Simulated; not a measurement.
# Cs₂SnF₆ seen along its three axes

Cs₂SnF₆ (space group P3̄m1, No. 164), a = 6.141 Å and c = 4.808 Å. Cell and atoms were relaxed with LDA.

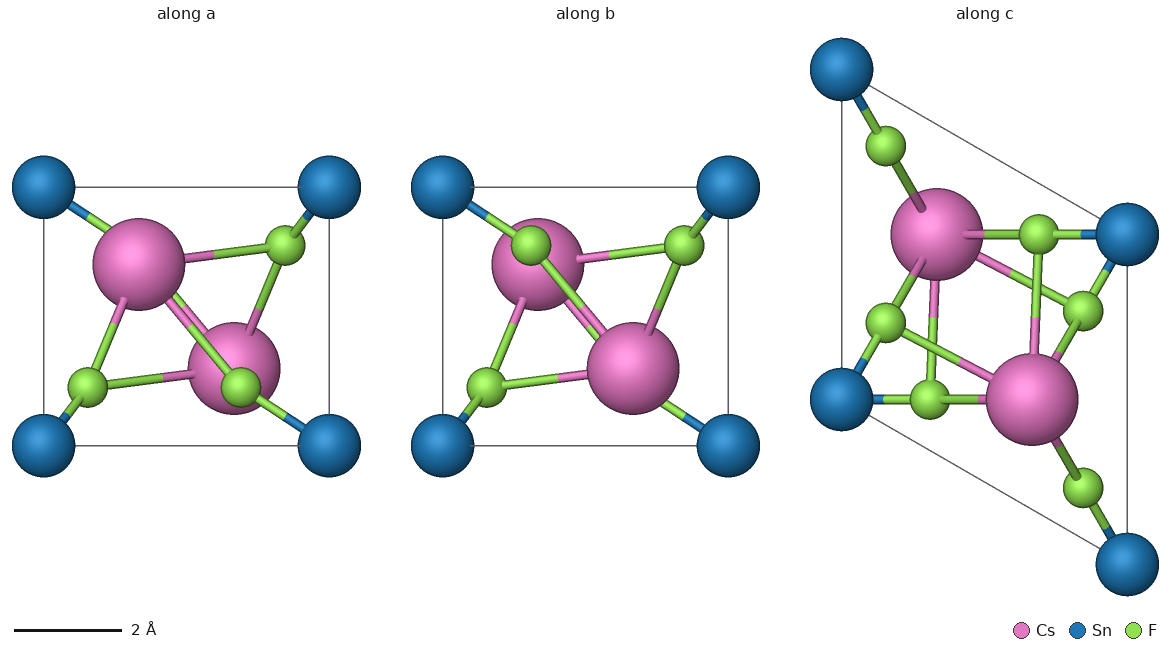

Down c the outline of the cell is a rhombus with angles of 60° and 120°, 6.14 Å on a side. The other two views show the cell's height c = 4.81 Å.

Atoms that lie behind one another merge in such a view: the 16 balls drawn show at 10 places down a, 10 places down b and 12 places down c.

The structure is taken as given: this run doesn't tell whether it is the form that the compound takes at room conditions.

Run time: 73 s on 1 thread of Intel Xeon Platinum 8488C (Sapphire Rapids), shared host (cell relaxation, LDA, Cs2SnF6, 9 atoms, k-mesh 5×5×6, cutoff 420 eV).
